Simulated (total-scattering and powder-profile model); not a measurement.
# Ripples and resolution in the pair distribution function of TiP₂S₆

TiP₂S₆, orthorhombic, space group Fdd2 (No. 43), with a = 7.440 Å, b = 10.842 Å and c = 21.535 Å. G(r) was computed from the structure for X-rays, with the data cut at Q = 8 and 20 Å⁻¹.

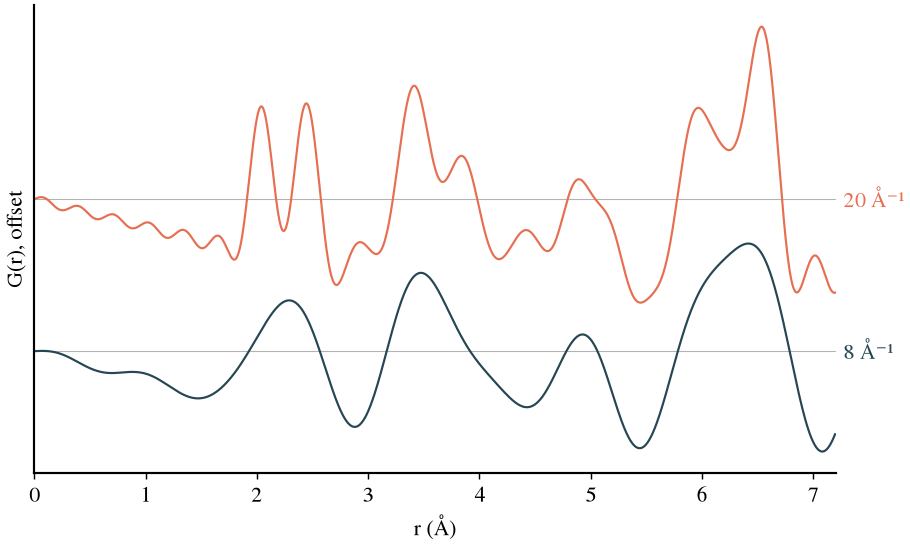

Two distances can be told apart only if they differ by about π/Q_max, which is 0.39 Å at 8 Å⁻¹ and 0.16 Å at 20 Å⁻¹. P–S at 2.04 Å and Ti–S at 2.45 Å, two peaks with the longest range of data, run together with the shortest. Thermal motion sets another limit: the pairs at the first distance alone give a peak about 0.17 Å wide, however far the data go. The cut also leaves ripples around every peak, with a period of about 2π/Q_max, 0.79 Å in the lowest curve. They are no distances, though they look like small peaks.
